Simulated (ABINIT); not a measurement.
# KCl: electron bands

Sylvite (KCl) (space group Fm3̄m, No. 225), a = 6.293 Å. The plot shows bands calculated in ABINIT with the PBE functional (a plane-wave cutoff of 898 eV). Dots are the computed points. Zero is the top of the valence band.

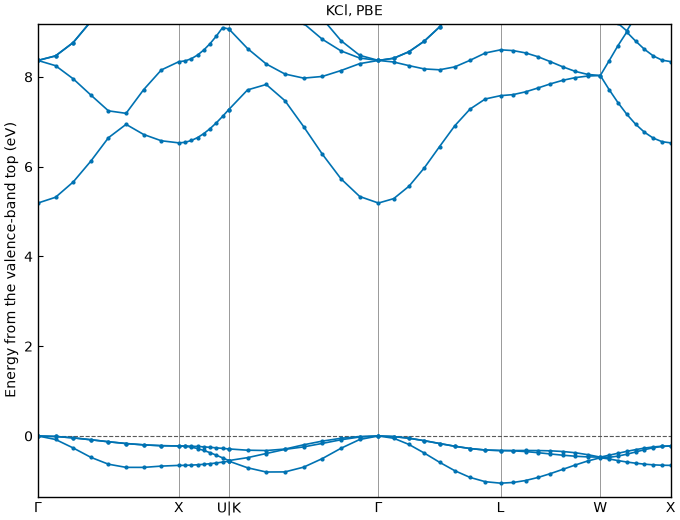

## Exercises

1. Where on the path does the valence band peak?
2. Where is the bottom of the conduction band?
3. Is the gap on this path direct, and how large is it?

## Answers

1. At Γ.
2. At Γ.
3. Direct, 5.19 eV.

Gaps from PBE tend to fall short of measured ones, often by a third or more.

Wall times in the study that this comes from, which may hold more runs than are used here (ABINIT, PBE, KCl, 2 atoms, cutoff 33 Ha), all on 4 MPI ranks of Arm Neoverse V1, shared host:

| run | k-mesh | wall time |
| --- | --- | --- |
| SCF | 6×6×6 | 11 s |
| bands | – | 21 s |

Each time is that of one step. Some steps read the files of earlier runs, which need not all be listed here.
